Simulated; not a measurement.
**Energy of NbVC₂ along an even scaling of the cell**

System: NbVC₂ (4 atoms in the cell).
Method: Kohn-Sham DFT of a periodic cell, PBEsol, all-electron LAPW, scalar-relativistic, spin-polarised.

The 7 runs differ only in the geometry, by an even scaling of the cell at fixed fractional positions. The structure derives from a Materials Project entry.

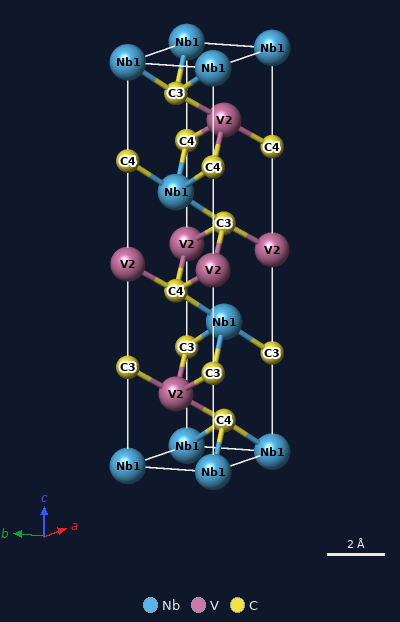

Figure 1. The structure of run 4 (ball-and-stick view of the cell 3 times as large as that of the calculation, set on its symmetry axes, seen at an oblique angle; atoms are numbered from 1 in the order of the input). An atom can appear more than once, as a periodic image.

## Input of run 4
```yaml
crystal:
  lattice:
    - [1.5432317603, 0.8909852722, 5.0075023923]
    - [-1.5432317603, 0.8909852722, 5.0075023923]
    - [0.0, -1.7819705444, 5.0075023923]
  atoms:
    - { symbol: Nb, position: [0.0, 0.0, 0.0] }
    - { symbol: V, position: [0.5, 0.5, 0.5], spin: 2.0 }
    - { symbol: C, position: [0.244425, 0.244425, 0.244425] }
    - { symbol: C, position: [0.755575, 0.755575, 0.755575] }
kpoints:
  mp_grid: { grid: [10, 10, 10] }
scf:
  occupations: { method: fermi_dirac, width: 0.05 }
hamiltonian:
  xc: pbesol
  pseudopotentials: { kind: all_electron, lapw: { basis_error: 0.001 } }
magnetization:
  spin_polarized: true
output:
  forces: true
  stress: true
  eigenvalues: true
```

Command:
```bash
dft run input.yaml --threads 4 --pin off --max-ram 12288MiB --backend cpu --events-out ev --progress --plain --runs-dir out
```

Lattice vectors (Å) and fractional positions of run 4:
```
   1.543232    0.890985    5.007502
  -1.543232    0.890985    5.007502
   0.000000   -1.781971    5.007502
Nb  0.000000  0.000000  0.000000
V   0.500000  0.500000  0.500000
C   0.244425  0.244425  0.244425
C   0.755575  0.755575  0.755575
```

Run 2 differs from it as follows:
```diff
-    - [1.5432317603, 0.8909852722, 5.0075023923]
-    - [-1.5432317603, 0.8909852722, 5.0075023923]
-    - [0.0, -1.7819705444, 5.0075023923]
+    - [1.5223747203, 0.8789434545, 4.9398251449]
+    - [-1.5223747203, 0.8789434545, 4.9398251449]
+    - [0.0, -1.7578869091, 4.9398251449]
```

## Results, with one run withheld

```csv
run,volume per atom (Å³),"free energy per atom, from the lowest run given (meV)",pressure (GPa)
1,9.708,0.00,6.43
2,9.915,?,?
3,10.121,1.22,−6.90
4,10.328,13.82,−12.56
5,10.535,33.35,−17.64
6,10.741,59.08,−22.19
7,10.948,90.36,−26.27
```

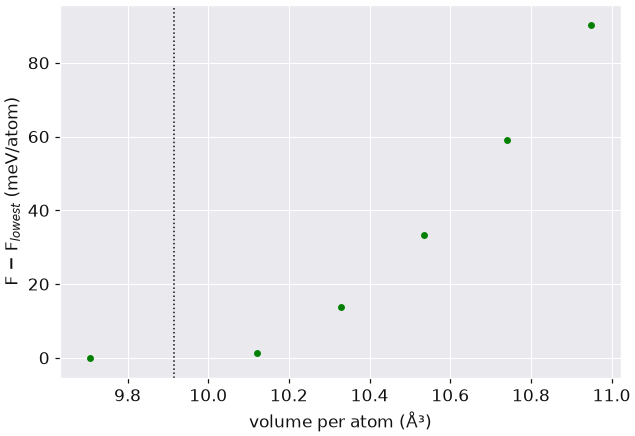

Figure 2. Free energy per atom of the runs given; the dotted line marks run 2.

Fit the runs given and predict run 2.

A cubic polynomial in V^(−2/3) (the Birch–Murnaghan form), fitted to the 6 runs given, misses them by at most 0.05 meV per atom. With x = V^(−2/3) − 0.21011 Å⁻², it reads F = 18.393 − 6459.3 x + 4.7009e+05 x² + 2.3812e+05 x³ (meV per atom). At run 2 it gives −3.68 meV per atom, and the run itself gives −3.68. The slope of the fit gives a pressure −dF/dV of −0.60 GPa there, and the run prints −0.59 GPa. The fit has its minimum at 9.896 Å³ per atom, where V d²F/dV² gives 322 GPa. Cell shape and fractional positions are held, so this is the stiffness under even scaling; the relaxed bulk modulus wasn't computed.

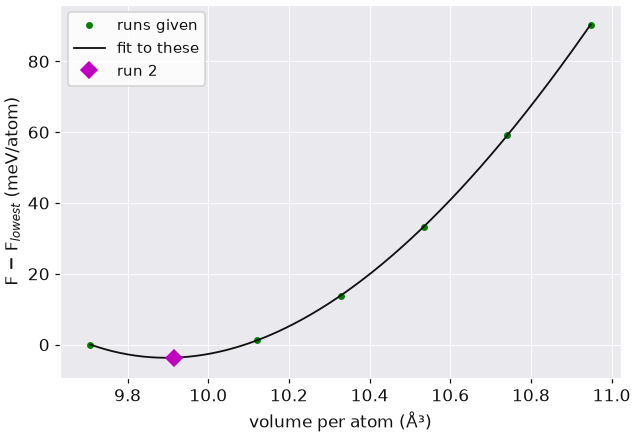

Figure 3. The fit and the withheld run.

## Output, shortened to warnings, some set-up lines, iterations and results (run 2)
```
WARN: the starting moments were not kept: the SCF closed with an absolute magnetisation of 3.0e-6 μB, where they sum to 2 μB in size (1 site). That is at most 0.1 of that sum. Measured as dr2_m measures the in/out step, that magnetisation stands 1.2e-12 eV from none, at or under the dr2_threshold of 1.0e-7 eV: it is no larger than a step whose dr2_m would equal this threshold. The system may hold …
Basis set: ecut = 325.08081167747736 eV, 537 PW (Γ), FFT grids on a1−a3, a2−a3, a3, exchange–correlation at level 2
Symmetry: 12 space group operations
k-points: 116 of 1000
Initial density: superposition of atomic densities (chi_scale 0.1, normalization cell, long waves kept (reshape's long-wave potential 0.03 eV rms))
[...]
SCF iter   1: F=—  HF=-131766.734844 eV  |F-HF|=—  |Δ(HF+E_count)|=         —  Δρ=9.38e-2 (↑9.38e-2 ↓8.93e-2)  dr2=1.80e1  dr2_m=5.62e-1  M=0.382 μB ∫|m|=0.492 μB  β_m=0.30  …
SCF iter   2: F=—  HF=-131762.527557 eV  |F-HF|=—  |Δ(HF+E_count)|=    4.21e0  Δρ=5.38e-2 (↑5.18e-2 ↓5.38e-2)  dr2=5.78e0  dr2_m=3.44e-1  M=0.239 μB ∫|m|=0.379 μB  β_m=0.44  …
SCF iter   3: F=—  HF=-131761.267003 eV  |F-HF|=—  |Δ(HF+E_count)|=    1.26e0  Δρ=2.13e-2 (↑2.13e-2 ↓1.58e-2)  dr2=3.35e-1  dr2_m=7.30e-2  M=0.107 μB ∫|m|=0.221 μB  β_m=0.58  …
SCF iter   4: F=—  HF=-131761.302524 eV  |F-HF|=—  |Δ(HF+E_count)|=         —  Δρ=1.20e-2 (↑7.91e-3 ↓1.20e-2)  dr2=3.54e-1  dr2_m=9.05e-3  M=0.051 μB ∫|m|=0.113 μB  β_m=0.55  …
SCF iter   5: F=—  HF=-131761.246587 eV  |F-HF|=—  |Δ(HF+E_count)|=   5.59e-2  Δρ=2.49e-3 (↑2.49e-3 ↓1.95e-3)  dr2=8.88e-3  dr2_m=2.18e-4  M=0.008 μB ∫|m|=0.041 μB  β_m=0.67  …
SCF iter   6: F=—  HF=-131761.247470 eV  |F-HF|=—  |Δ(HF+E_count)|=   8.82e-4  Δρ=7.65e-4 (↑7.31e-4 ↓7.65e-4)  dr2=5.72e-4  dr2_m=3.27e-5  M=0.000 μB ∫|m|=0.011 μB  β_m=0.79  …
SCF iter   7: F=—  HF=-131761.247599 eV  |F-HF|=—  |Δ(HF+E_count)|=   1.29e-4  Δρ=3.15e-4 (↑3.15e-4 ↓3.07e-4)  dr2=3.11e-4  dr2_m=7.95e-7  M=0.000 μB ∫|m|=0.002 μB  β_m=0.84  …
SCF iter   8: F=—  HF=-131761.247526 eV  |F-HF|=—  |Δ(HF+E_count)|=   7.27e-5  Δρ=8.33e-5 (↑8.20e-5 ↓8.33e-5)  dr2=1.45e-5  dr2_m=2.84e-8  M=-0.000 μB ∫|m|=0.000 μB  β_m=0.87 …
SCF iter   9: F=—  HF=-131761.247523 eV  |F-HF|=—  |Δ(HF+E_count)|=   2.68e-6  Δρ=3.55e-5 (↑3.38e-5 ↓3.55e-5)  dr2=3.93e-6  dr2_m=1.06e-8  M=-0.000 μB ∫|m|=0.000 μB  β_m=0.93 …
SCF iter  10: F=—  HF=-131761.247523 eV  |F-HF|=—  |Δ(HF+E_count)|=   1.58e-7  Δρ=1.61e-5 (↑1.44e-5 ↓1.61e-5)  dr2=8.54e-7  dr2_m=1.93e-9  M=-0.000 μB ∫|m|=0.000 μB  β_m=0.86 …
SCF iter  11: F=—  HF=-131761.247523 eV  |F-HF|=—  |Δ(HF+E_count)|=   1.72e-7  Δρ=3.91e-6 (↑3.47e-6 ↓3.91e-6)  dr2=4.40e-8  dr2_m=3.48e-10  M=-0.000 μB ∫|m|=0.000 μB  …
SCF iter  12: F=—  HF=-131761.247523 eV  |F-HF|=—  |Δ(HF+E_count)|=   3.96e-9  Δρ=8.58e-7 (↑8.58e-7 ↓8.26e-7)  dr2=2.31e-9  dr2_m=1.39e-11  M=-0.000 μB ∫|m|=0.000 μB  …
SCF iter  13: F=-131761.247523 eV  HF=-131761.247523 eV  |F-HF|=6.87e-9  |Δ(HF+E_count)|=  2.91e-10  Δρ=1.04e-6 (↑9.77e-7 ↓1.04e-6)  dr2=4.03e-9  dr2_m=7.09e-13  M=-0.000 μB …
SCF 1 converged in 13 iterations: F = -131761.247523 eV  dr2 = 4.03e-9
WARN: the starting moments were not kept: the SCF closed with an absolute magnetisation of 3.0e-6 μB, where they sum to 2 μB in size (1 site). That is at most 0.1 of that sum. Measured as dr2_m measures the in/out step, that magnetisation stands 1.2e-12 eV from none, at or under the dr2_threshold …
SCF converged after 13 iterations
Magnetization: -0.0000 μB (28.0000 up, 28.0000 down)
Absolute magnetization: 0.0000 μB (∫|ρ↑−ρ↓|)
Spin contamination: 0.0000 ħ² per cell (⟨S²⟩ above its minimum at these occupations)
Per-site moments (μB) at R_I (Å): [(1.8659869382986471e-7, 1.1822749217352329), (-1.7568402537193606e-6, 1.1822749217352329), (3.6392816937791395e-7, 0.9196405030584176), (3.6392816937791395e-7, 0.9196405030584176)]
Free energy (F): -131761.247523 eV
Harris-Foulkes:  -131761.247523 eV  (|F-HF|=6.87e-9)
Internal energy: -131761.234434 eV  (E = F + TS)
E sigma→0 (E₀):  -131761.240978 eV
Entropy (-TS):   -0.013089 eV (-3.272 meV/atom)
Fermi energy:    19.578560 eV
--- Per-component energies (eV) ---
  E_band       = -5585.120442
  E_kinetic    = 135607.299737
  E_xc         = -4677.665807
  E_electrostatic = -262690.868364  (all electrons and nuclei)
  E_smearing   = -0.013089  (= −TS)
  E_closure    = 0.000000  (closes the sum)
[...]
```

The program warns: some starting moments were not kept.

Run times: 7 timed runs behind this (PBEsol single point; inputs of 4 atoms) took 40 to 45 s of wall time each (median 41 s), on 4 threads of Arm Neoverse V1. The hosts were shared with other jobs. The program was a development build.
